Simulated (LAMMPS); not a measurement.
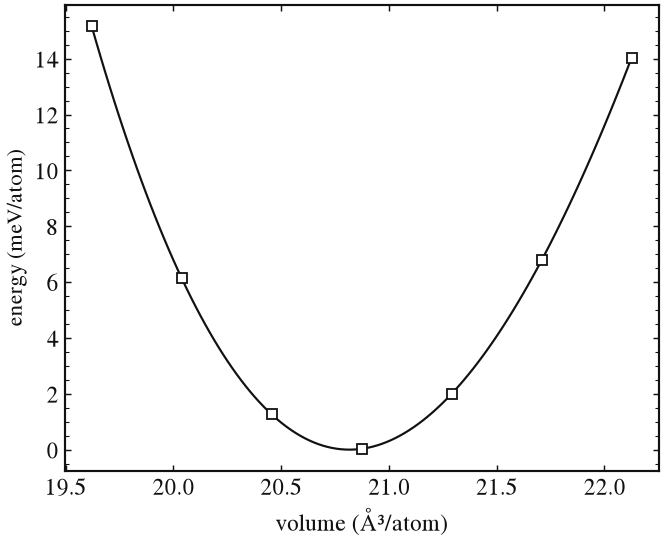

The picture above shows the energy against volume for Mg₆ZrCu, space group Amm2 (No. 38).

Structure:
```
Zr Cu Mg
1.0
     4.90300    0.00000    0.00000
     0.00000    3.04336    5.59552
     0.00000   -3.04336    5.59552
Zr Cu Mg
1 1 6
Direct
  0.00000 0.81365 0.81365
  0.50000 0.68544 0.68544
  0.50000 0.17625 0.17625
  0.50000 0.67632 0.16511
  0.50000 0.16511 0.67632
  0.00000 0.33322 0.33322
  0.00000 0.82066 0.32935
  0.00000 0.32935 0.82066
```

Method: interatomic potential or force field; energies at scaled volumes of the given cell, shape and fractions fixed unless a setting frees them, counted from the fit's minimum, third-order Birch-Murnaghan fit (LAMMPS 22 Jul 2025 update 4).

- method: EAM
- potentials: Zhou04_create_eam

From this curve and the settings, what does the calculation give for the pressure at the same points?

The pressure falls from 4.34 GPa at volume 19.62 Å³/atom to −3.21 GPa at 22.13 Å³/atom, and changes sign near 20.82 Å³/atom.

```csv
volume (Å³/atom),pressure (GPa)
19.62,4.34
20.04,2.64
20.46,1.15
20.87,-0.17
21.29,-1.32
21.71,-2.33
22.13,-3.21
```

Caveats: cross terms by mixing rule; shape and atomic fractions are frozen while scaling, which makes layered, chain and framework solids too stiff.

Time and hardware: the LAMMPS run behind this took 0.14 s on one thread of Arm Neoverse N1. The host was shared with other jobs.
